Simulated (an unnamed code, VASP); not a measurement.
**YSi2Ru2 in two plane-wave programs**

Aim: how closely do two programs agree when they are given the same cell, functional and k mesh? The cell comes out of the VASP series on this material, whose earlier steps may have relaxed, scaled or displaced it; both programs get it as it stands.

Main program and level: unnamed code; plane waves, with VASP 6.6.1 beside it; relaxation of cell and atoms at PBEsol with D3(BJ).

### 1. The structure

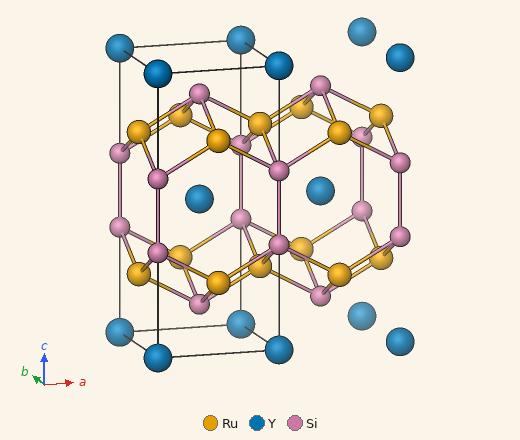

Start, viewed slightly off an axis; ruthenium orange, yttrium blue, silicon pink. 2×1×1 cells are drawn. This picture shows the conventional cell, with its axes. Some periodic images of atoms are drawn too.

Coordinates:

```xyz
5
Lattice="-2.0508 2.0508 4.6965 2.0508 -2.0508 4.6965 2.0508 2.0508 -4.6965" Properties=species:S:1:pos:R:3 pbc="T T T"
Ru    2.0508    0.0000    2.3483
Ru    0.0000    2.0508    2.3483
Y     0.0000    0.0000    0.0000
Si    0.0000    0.0000    5.9166
Si    0.0000    0.0000    3.4765
```

### 2. VASP: relaxation of cell and atoms, PBEsol with D3(BJ)

The relaxed volume is the usual yardstick between codes: its relative difference is about their pressure difference at one cell divided by the bulk modulus.

Lines of VASP's logs that name or quote its potential files are left out.

Contents of INCAR:

```
SYSTEM = YSi2Ru2
PREC = Accurate
ENCUT = 450
EDIFF = 1E-06
NELM = 100
ISMEAR = 1
SIGMA = 0.15
LREAL = .FALSE.
ALGO = Normal
GGA = PS
IVDW = 12
NBANDS = 29
LORBIT = 11
LWAVE = .FALSE.
LCHARG = .FALSE.
KPAR = 4
IBRION = 2
NSW = 50
ISIF = 3
EDIFFG = -0.004
```

Contents of POSCAR:

```
YSi2Ru2
1.0
   -2.0508401506      2.0508401506      4.6965465431
    2.0508401506     -2.0508401506      4.6965465431
    2.0508401506      2.0508401506     -4.6965465431
Ru Y Si
2 1 2
Direct
    0.2500000000      0.7500000000      0.5000000000
    0.7500000000      0.2500000000      0.5000000000
    0.0000000000      0.0000000000      0.0000000000
    0.6298833005      0.6298833005      0.0000000000
    0.3701166995      0.3701166995      0.0000000000
```

Contents of KPOINTS:

```
Automatic mesh
0
Gamma
10 10 10
0 0 0
```

Potentials, in the order of the species: Ru_pv, Y_sv and Si (PBE family, release 64).

Launch:

```console
$ mpirun -np 4 vasp_std
```

Numbers of over 12 decimals in the logs are rounded to 6 here.

The program printed:

```text
[banner, memory and clock lines left out]
running    4 mpi-ranks, on    1 nodes
 distrk:  each k-point on    1 cores,    4 groups
 distr:  one band on    1 cores,    1 groups

 POSCAR found type information on POSCAR RuY Si
 POSCAR found :  3 types and       5 ions
|                                                                             |
|               ----> ADVICE to this user running VASP <----                  |
|                                                                             |
|     You enforced a specific xc type in the INCAR file but a different       |
|     [... a line on the potential file left out ...]
|     I HOPE YOU KNOW WHAT YOU ARE DOING!                                     |
|                                                                             |

 LDA part: xc-table for (Slater+PW92), standard interpolation
 POSCAR, INCAR and KPOINTS ok, starting setup
 FFT: planning ... GRIDC
 FFT: planning ... GRID_SOFT
 FFT: planning ... GRID
 WAVECAR not read
 entering main loop
       N       E                     dE             d eps       ncg     rms          rms(c)
DAV:   1     0.366433936748E+03    0.36643E+03   -0.24263E+04  6060   0.145E+03
DAV:   2    -0.292269724732E+02   -0.39566E+03   -0.38217E+03  6379   0.416E+02
DAV:   3    -0.452247252044E+02   -0.15998E+02   -0.15463E+02  8041   0.745E+01
DAV:   4    -0.457695517766E+02   -0.54483E+00   -0.54373E+00  8617   0.108E+01
DAV:   5    -0.457777362066E+02   -0.81844E-02   -0.81834E-02  7671   0.135E+00    0.371E+01
DAV:   6    -0.437195071375E+02    0.20582E+01   -0.84236E+00  6676   0.187E+01    0.201E+01
DAV:   7    -0.435362443968E+02    0.18326E+00   -0.38144E+00  8738   0.107E+01    0.164E+01
DAV:   8    -0.432796879537E+02    0.25656E+00   -0.18333E+00  6939   0.859E+00    0.534E+00
DAV:   9    -0.432689848442E+02    0.10703E-01   -0.14322E-01  6962   0.237E+00    0.976E-01
DAV:  10    -0.432682555975E+02    0.72925E-03   -0.69513E-03  8873   0.439E-01    0.275E-01
DAV:  11    -0.432682313988E+02    0.24199E-04   -0.10094E-03  7193   0.214E-01    0.649E-02
DAV:  12    -0.432682032035E+02    0.28195E-04   -0.14626E-04  6920   0.847E-02    0.307E-02
DAV:  13    -0.432682036566E+02   -0.45309E-06   -0.21576E-05  7825   0.268E-02    0.156E-02
DAV:  14    -0.432682033021E+02    0.35453E-06   -0.80421E-07  4566   0.598E-03
   1 F= -.45697536E+02 E0= -.45697629E+02  d E =-.456975E+02
 curvature:   0.00 expect dE= 0.000E+00 dE for cont linesearch  0.000E+00
 trial: gam= 0.00000 g(F)=  0.230E-07 g(S)=  0.757E-05 ort = 0.000E+00 (trialstep = 0.100E+01)
 search vector abs. value=  0.759E-05
 bond charge predicted
       N       E                     dE             d eps       ncg     rms          rms(c)
DAV:   1    -0.432674341997E+02    0.76946E-03   -0.23134E-03  6451   0.407E-01    0.117E-01
DAV:   2    -0.432673774473E+02    0.56752E-04   -0.15045E-03  6863   0.296E-01    0.794E-02
DAV:   3    -0.432672938153E+02    0.83632E-04   -0.31304E-04  6822   0.138E-01    0.142E-02
DAV:   4    -0.432672922887E+02    0.15266E-05   -0.28501E-05  9727   0.294E-02    0.160E-02
DAV:   5    -0.432672927560E+02   -0.46724E-06   -0.20142E-06  5997   0.737E-03
   2 F= -.45697536E+02 E0= -.45697630E+02  d E =0.634788E-06
 trial-energy change:    0.000001  1 .order   -0.000002   -0.000008    0.000003
 step:   0.6963(harm=  0.6963)  dis= 0.00002  next Energy=   -45.697539 (dE=-0.264E-05)
 reached required accuracy - stopping structural energy minimisation
```

OUTCAR, selected parts (step 2):

```text
ion  position               nearest neighbor table
   1  0.250  0.750  0.500-   5 2.34   4 2.34   5 2.34   4 2.34   2 2.90   2 2.90   2 2.90   2 2.90
                             3 3.12   3 3.12   3 3.12   3 3.12
   2  0.750  0.250  0.500-   5 2.34   4 2.34   5 2.34   4 2.34   1 2.90   1 2.90   1 2.90   1 2.90
                             3 3.12   3 3.12   3 3.12   3 3.12
   3  0.000  0.000  0.000-   2 3.12   1 3.12   1 3.12   2 3.12   1 3.12   2 3.12   2 3.12   1 3.12
                             4 3.15   5 3.15   4 3.15   5 3.15   4 3.15   5 3.15   4 3.15   5 3.15
   4  0.630  0.630  0.000-   1 2.34   2 2.34   1 2.34   2 2.34   5 2.44   3 3.15   3 3.15   3 3.15
                             3 3.15   3 3.48
   5  0.370  0.370  0.000-   1 2.34   2 2.34   1 2.34   2 2.34   4 2.44   3 3.15   3 3.15   3 3.15
                             3 3.15   3 3.48

  LATTYP: Found a body centered tetragonal cell.
 ALAT       =     4.1016803012
 C/A-ratio  =     2.2900597795

 Subroutine GETGRP returns: Found 16 space group operations
 (whereof 16 operations were pure point group operations)

The static configuration has the point symmetry D_4h.

 Found    102 irreducible k-points:

   k-points           NKPTS =    102   k-points in BZ     NKDIM =    102   number of bands    NBANDS=     29

   dimension x,y,z NGX =    40 NGY =   40 NGZ =   40
   dimension x,y,z NGXF=    80 NGYF=   80 NGZF=   80

   ENCUT  =  450.0 eV  33.07 Ry    5.75 a.u.   9.55  9.55  9.55*2*pi/ulx,y,z

   NELECT =      47.0000    total number of electrons

 k-points in reciprocal lattice and weights: Automatic mesh
   0.00000000  0.00000000  0.00000000       0.001
   0.10000000 -0.00000000  0.00000000       0.008
   0.20000000 -0.00000000  0.00000000       0.008
   0.30000000 -0.00000000  0.00000000       0.008
   0.40000000  0.00000000  0.00000000       0.008
   0.50000000 -0.00000000  0.00000000       0.004
   0.10000000  0.10000000  0.00000000       0.008
   0.20000000  0.10000000  0.00000000       0.016
   0.30000000  0.10000000  0.00000000       0.016
[...]
-0.40000000 -0.40000000  0.40000000       0.002
   0.50000000  0.50000000  0.50000000       0.001

 Edisp (eV)   -2.42933

 average (electrostatic) potential at core
       1 -69.9876       2 -69.9876       3 -31.0356       4 -79.4740       5 -79.4740

 E-fermi :   8.8535

 k-point     1 :       0.0000    0.0000    0.0000
  band No.  band energies     occupation
    ...
     20       8.0528      2.00000
     21       8.3705      2.00005
     22       8.5080      2.00532
     23       8.5080      2.00532
     24       8.6207      2.05059
     25       8.9556      0.09432
     26      10.4722     -0.00000
     27      12.0122      0.00000
     28      12.1906      0.00000
     29      12.1906      0.00000

 k-point     2 :       0.1000   -0.0000    0.0000
  band No.  band energies     occupation
    ...
     20       7.8474      2.00000
     21       8.3817      2.00008
     22       8.3840      2.00009
     23       8.5198      2.00724
     24       8.6523      2.06736
     25       8.9950     -0.03632
     26      10.5571     -0.00000
     27      11.3489     -0.00000
     28      11.8781      0.00000
     29      13.0382      0.00000

 k-point     3 :       0.2000   -0.0000    0.0000
  band No.  band energies     occupation
    ...
     20       7.8940      2.00000
     21       8.0627      2.00000
     22       8.2351      2.00000
     23       8.3343      2.00001
     24       8.6127      2.04565
     25       9.3945     -0.00000
     26      10.4949     -0.00000
     27      11.1333     -0.00000
     28      11.6681     -0.00000
     29      14.0732      0.00000

 Edisp (eV)   -2.43024

  Total       0.01798     0.01798     0.00586     0.00000    -0.00000     0.00000
  in kB       0.36478     0.36478     0.11878     0.00000    -0.00000     0.00000
  external pressure =        0.28 kB  Pullay stress =        0.00 kB

  energy-cutoff  :      450.00
  volume of cell :       78.98
      direct lattice vectors                 reciprocal lattice vectors
    -2.050734018  2.050734018  4.695324584     0.000000000  0.243815139  0.106488911
     2.050734018 -2.050734018  4.695324584     0.243815139  0.000000000  0.106488911
     2.050734018  2.050734018 -4.695324584     0.243815139  0.243815139  0.000000000

 POSITION                                       TOTAL-FORCE (eV/Angst)
 -----------------------------------------------------------------------------------
      2.05073      0.00000      2.34766        -0.000000     -0.000000     -0.000000
      0.00000      2.05073      2.34766        -0.000000     -0.000000      0.000000
      0.00000      0.00000      9.39065        -0.000000     -0.000000      0.000000
      2.05073      2.05073      1.21966         0.000000      0.000000     -0.001546
      2.05073      2.05073     -1.21966        -0.000000     -0.000000      0.001546
 -----------------------------------------------------------------------------------
    total drift:                                0.000000     -0.000000     -0.000000

  FREE ENERGIE OF THE ION-ELECTRON SYSTEM (eV)
  ---------------------------------------------------
  free  energy   TOTEN  =       -45.6975355398 eV

  energy  without entropy=      -45.6978176462  energy(sigma->0) =      -45.69762958

 reached required accuracy - stopping structural energy minimisation

 total charge
# of ion       s       p       d       f       tot
--------------------------------------------------
    1        0.371   6.304   6.250   0.000  12.925
    2        0.371   6.304   6.250   0.000  12.925
    3        2.194   6.394   0.989   0.048   9.625
    4        0.762   0.958   0.000   0.000   1.719
    5        0.762   0.958   0.000   0.000   1.719
--------------------------------------------------
tot          4.458  20.918  13.489   0.048  38.913

[... 3 further parts left out ...]
```

### 3. The unnamed code: relaxation of cell and atoms, PBEsol with D3(BJ)

The unnamed code runs on its default PAW (the set named soft_2) files.

The same cell, functional, mesh and smearing now go to the unnamed code, which takes its cutoff from its data sets.

Contents of input.yaml:

```yaml
crystal:
  lattice:
    - [-2.0508401506, 2.0508401506, 4.6965465431]
    - [2.0508401506, -2.0508401506, 4.6965465431]
    - [2.0508401506, 2.0508401506, -4.6965465431]
  atoms:
    - { symbol: Ru, position: [0.25, 0.75, 0.5] }
    - { symbol: Ru, position: [0.75, 0.25, 0.5] }
    - { symbol: "Y", position: [0.0, 0.0, 0.0] }
    - { symbol: Si, position: [0.6298833005, 0.6298833005, 0.0] }
    - { symbol: Si, position: [0.3701166995, 0.3701166995, 0.0] }
hamiltonian:
  xc: pbesol
  pseudopotentials: { kind: paw }
  dispersion: d3bj
kpoints:
  mp_grid: { grid: [10, 10, 10] }
scf:
  occupations: { method: methfessel_paxton, width: 0.15 }
relax:
  f_tol: 0.01
  max_steps: 60
  cell: { stress_tol: 0.05 }
output:
  forces: true
  stress: true
```

Launch:

```console
$ dft run input.yaml --threads 4 --pin off --max-ram 9216MiB --backend cpu --events-out ev --progress --plain --runs-dir out
```

The program printed:

```text
Engine: dft, aarch64-unknown-linux-gnu
Pseudopotentials: kind: paw
Pseudopotential: Ru, paw, valence charge 16, recommended cutoff 420 eV (normal), Ru.paw
Pseudopotential: Y, paw, valence charge 11, recommended cutoff 420 eV (normal), Y.paw
Pseudopotential: Si, paw, valence charge 4, recommended cutoff 420 eV (normal), Si.paw
Functional definition: PBEsol
  exchange = pbesol_x
  correlation = pbesol_c
Crystal: 5 atoms, lattice volume = 79.014 Å³
Basis set: ecut = 420 eV, 1555 PW (Γ), exchange–correlation on 80×80×80 points (8 copies of the dense FFT grid, shifted against one another)
Bands: 31, of which v1, the nominal top of the filled ones, is band 26 counted from 1 (25 counted from 0)
Symmetry: 16 space group operations
Space group: I4/mmm (ITA 139), of the structure as read, at distance tolerance 4.3e-5 Å
k-points: 102 of 1000
Non-local potential: Ru, projectors of the file, l = 0: 3, l = 1: 2, l = 2: 2, l = 3: 1
Non-local potential: Y, projectors of the file, l = 0: 3, l = 1: 2, l = 2: 2, l = 3: 1
Non-local potential: Si, projectors of the file, l = 0: 2, l = 1: 2, l = 2: 2
PAW form: soft (Blöchl's): semilocal exchange-correlation on the pseudo side does not see the compensation charge
PAW frozen core: Ru, regenerated for the run's functional, and the local potential with it (the file was generated under x = pbe(κ = 0.804, μ = 0.219515), c = pbe(β = 0.066725))
PAW frozen core: Y, regenerated for the run's functional, and the local potential with it (the file was generated under x = pbe(κ = 0.804, μ = 0.219515), c = pbe(β = 0.066725))
PAW frozen core: Si, regenerated for the run's functional, and the local potential with it (the file was generated under x = pbe(κ = 0.804, μ = 0.219515), c = pbe(β = 0.066725))
PAW one-centre angular grid: Ru, 590 points (default); XC on 64 Gauss nodes
PAW one-centre angular grid: Y, 590 points (default); XC on 64 Gauss nodes
PAW one-centre angular grid: Si, 110 points (default); XC on 64 Gauss nodes
Initial density: superposition of atomic densities (neutral atoms: chi_scale 0, normalization atom), corrected by the library's trained network
Initial wavefunctions: pseudopotential atomic-orbital guess
Functional: x = pbesol(κ = 0.804, μ = 0.123457), c = pbesol(β = 0.046)
SCF iter   1: F=—  HF=-16678.130480 eV  |F-HF|=—  |Δ(HF+E_count)|=         —  Δρ=6.60e-3  dr2=3.50e-2  ethr=1.77e-3  ⟨swp⟩=5.3  Hψ=12388  notcnv=0
preconditioner: auto → Kerker (q_TF=auto, 2.536 Å⁻¹)  [metal: Δε(μ)=0.013 eV  Ē_g=9.350 eV  σ=0.150 eV  W_gap=0.08  n_scr=22 (ndim 8)  ℏωp=24.0 eV  f_vac=0.000  D(μ)=2.64/eV (n_scr^D=14)]
SCF iter   2: F=—  HF=-16678.124358 eV  |F-HF|=—  |Δ(HF+E_count)|=   6.12e-3  S|Δr|=    0.00e0  Δρ=2.81e-3  dr2=6.80e-3  ethr=6.85e-5  ⟨swp⟩=1.1  Hψ=4062  notcnv=0
SCF iter   3: F=—  HF=-16678.122745 eV  |F-HF|=—  |Δ(HF+E_count)|=   1.61e-3  S|Δr|=    0.00e0  Δρ=5.80e-4  dr2=4.11e-4  ethr=1.33e-5  ⟨swp⟩=2.0  Hψ=4307  notcnv=0
SCF iter   4: F=—  HF=-16678.122646 eV  |F-HF|=—  |Δ(HF+E_count)|=   9.90e-5  S|Δr|=    0.00e0  Δρ=1.27e-4  dr2=1.23e-5  ethr=8.05e-7  ⟨swp⟩=2.0  Hψ=4552  notcnv=0
SCF iter   5: F=—  HF=-16678.122649 eV  |F-HF|=—  |Δ(HF+E_count)|=   2.63e-6  S|Δr|=    0.00e0  Δρ=3.50e-5  dr2=1.17e-6  ethr=2.42e-8  ⟨swp⟩=2.3  Hψ=5642  notcnv=0
SCF iter   6: F=-16678.122649 eV  HF=-16678.122649 eV  |F-HF|=4.72e-8  |Δ(HF+E_count)|=   2.61e-7  S|Δr|=    0.00e0  Δρ=8.88e-6  dr2=8.25e-8  ethr=1.96e-10  ⟨swp⟩=3.0  Hψ=12894  notcnv=0
SCF 1 converged in 6 iterations: F = -16678.122649 eV  dr2 = 8.25e-8
  greatest PAW one-centre occupation: 0.999 electrons in one spin orbital (limit 2), on the Ru atom at site 1 (counted from 0), in its partial waves of l = 0
relax step   1: F+E_penalty+E_count = -16678.12264859 eV  Δ(F+E_penalty+E_count) = +0.000e0 eV  max|allowed force component| = 3.501e-2 eV/Å  Δτ_max = 0.0000 Å  P = -0.104 GPa  Ω = 79.014 Å³  (6 SCF iters, dr2 threshold 1.00e-7 eV, accepted)
[...]
relax step   2: F+E_penalty+E_count = -16678.12271302 eV  Δ(F+E_penalty+E_count) = -6.443e-5 eV  max|allowed force component| = 1.234e-2 eV/Å  Δτ_max = 0.0010 Å  P = +0.007 GPa  Ω = 78.983 Å³  energy of the carried Pulay correction = +6.588e-6 eV  (3 SCF iters, dr2 threshold 7.66e-8 eV, accepted)
[...]
relax step   3: F+E_penalty+E_count = -16678.12271333 eV  Δ(F+E_penalty+E_count) = -3.148e-7 eV  max|allowed force component| = 3.099e-3 eV/Å  Δτ_max = 0.0010 Å  P = -0.031 GPa  Ω = 79.013 Å³  energy of the carried Pulay correction = +9.862e-8 eV  (5 SCF iters, dr2 threshold 9.52e-9 eV, accepted)
[...]
relax step   4: F+E_penalty+E_count = -16678.12271491 eV  Δ(F+E_penalty+E_count) = -1.576e-6 eV  max|allowed force component| = 3.079e-3 eV/Å  Δτ_max = 0.0000 Å  P = -0.031 GPa  Ω = 79.013 Å³  stress off target by 3.90e-2 GPa  SCF on the basis re-selected at this cell (its energy is not comparable with the rows above)  (4 SCF iters)
basis re-selected at this cell: Δ(F+E_penalty+E_count) = -1.576e-6 eV, ΔP = -0.000 GPa vs the last step (what re-selecting the basis moved, of the pressure what is left beyond the Pulay correction that the steps carried, after the strain that the cell walked since its last selection, with what the two solves' SCF thresholds leave and, on support functions, any second-order correction that the steps lacked; it is no m [...]
SCF converged after 4 iterations
Stability not checked: this state was not tested for a lower state beside it, because cold or Methfessel-Paxton smearing, or corrected tetrahedra, fill the levels in a way that the test cannot read (fill_not_monotonic; see scf.lower_state_search)
Free energy (F): -16678.122715 eV
Harris-Foulkes:  -16678.122715 eV  (|F-HF|=1.09e-11)
Internal energy: -16678.123119 eV  (E = F + TS)
E sigma→0 (E₀):  -16678.122816 eV
Entropy (-TS):   0.000404 eV (0.081 meV/atom)
Fermi energy:    15.343358 eV
--- Per-component energies (eV) ---
  E_band       = -318.650269
  E_kinetic    = 1432.048531
  E_local      = -4494.096403  (includes V_loc(G=0)·N_el)
  E_nonlocal   = 794.992091
  E_hartree    = 1617.329493
  E_xc         = -667.810208
  E_vxc        = -779.388809  (∫ρ·V_xc dr)
  E_paw        = -10571.967887  (= ΣΔE_a)
  E_vpaw       = -506.864320  (= ΣTr[D̂ρ^β])
  E_aug_tail   = -0.000375  (compensation charges beyond the density's cutoff)
  E_ewald      = -4786.906802
  E_disp       = -2.430044  (pairwise vdW)
  E_core_change = 0.718486  (= ΣΔE_core)
  E_smearing   = 0.000404  (= −TS)
  E_closure    = 0.000000  (closes the sum)
  Σ components = -16678.122715   (vs F -16678.122715, Δ=0.00e0)
--- Forces (eV/Å), atoms counted from 1 ---
  atom   1  Ru     0.00000000     0.00000000     0.00000000
  atom   2  Ru    -0.00000000     0.00000000     0.00000000
  atom   3  Y      0.00000000     0.00000000     0.00000000
  atom   4  Si     0.00000000     0.00000000    -0.00307927
  atom   5  Si     0.00000000    -0.00000000     0.00307927
  max |Σ_I F_I| component: 5.20e-18 eV/Å
--- Stress (GPa, compression-positive) ---
       -0.027064       0.000000       0.000000
        0.000000      -0.027064       0.000000
       -0.000000      -0.000000      -0.039050
  P = ⅓ Tr σ = -0.0311 GPa (-0.311 kbar)
--- Relaxed structure (3 steps of the walk, 3 accepted, 1 SCFs on fresh bases) ---
  F+E_penalty+E_count = -16678.12271491 eV   max|allowed force component| = 3.079e-3 eV/Å   (the final SCF, on the basis selected at the relaxed cell)
  cell:  # Å, volume = 79.0132 Å³
    - [-2.050791, 2.050791, 4.696745]
    - [2.050791, -2.050791, 4.696745]
    - [2.050791, 2.050791, -4.696745]
  atoms:
    - { symbol: Ru, position: [0.25, 0.75, 0.5] }
    - { symbol: Ru, position: [0.75, 0.25, 0.5] }
    - { symbol: Y, position: [0, 0, 0] }
    - { symbol: Si, position: [0.630095, 0.630095, 0] }
    - { symbol: Si, position: [0.369905, 0.369905, 0] }
```

The job ended after 14 s (4 threads of Arm Neoverse V2, shared host; peak memory 0.55 GiB).

### 4. Comparison

Known differences besides the PAW data sets themselves: both relaxations stop at a tolerance, which leaves soft axes loose, and VASP keeps its plane-wave basis; the data sets hold 51 valence electrons in the unnamed code (default PAW (the set named soft_2) files) and 47 in VASP; the cutoff is 420 eV in the unnamed code and 450 eV in VASP; the unnamed code makes its cores anew for this functional, VASP keeps those of its PBE data sets; VASP leaves aspherical gradient terms in its spheres out (LASPH is not set), the unnamed code keeps them; the unnamed code adds a Pulay correction to the stress that steers its cell, VASP none. Total energies have different zeros and are not compared.

Both answers:

```tsv
quantity	unnamed code	VASP	difference
volume (Å³)	79.01	78.98	+0.04 %
edge a after relaxation, in the typed setting (Å)	5.520	5.519	+0.02 %
```

The walks stopped with -0.03 GPa left in the unnamed code and 0.03 GPa in VASP; each walk ends within a tolerance, so the volume difference is uncertain by about these residues over the bulk modulus, most in soft cells.

### 5. Outcome

```json
{
  "difference in volume (relaxation of cell and atoms, PBEsol with D3(BJ))": "0.036 %"
}
```

The difference in volume is 0.036 % (relaxation of cell and atoms, PBEsol with D3(BJ)), within the 1.2 % picked in this series as the mark of a large difference, as far as the stopping tolerances let one tell. How closely two codes agree says nothing of how well the functional describes the real material.

[Lines on the potential files, build, host, timing and source positions are cut from VASP's logs without a mark.]

[Logs are printed without paths, hosts, clocks, repeated set-up lines and the standing remarks that a program may print on its own settings, such as how far it seeks lower states.]

[Hosts, paths, dates, database ids (printed as entryN), source tags and the programs' standing remarks are cut or masked in the printed files.]
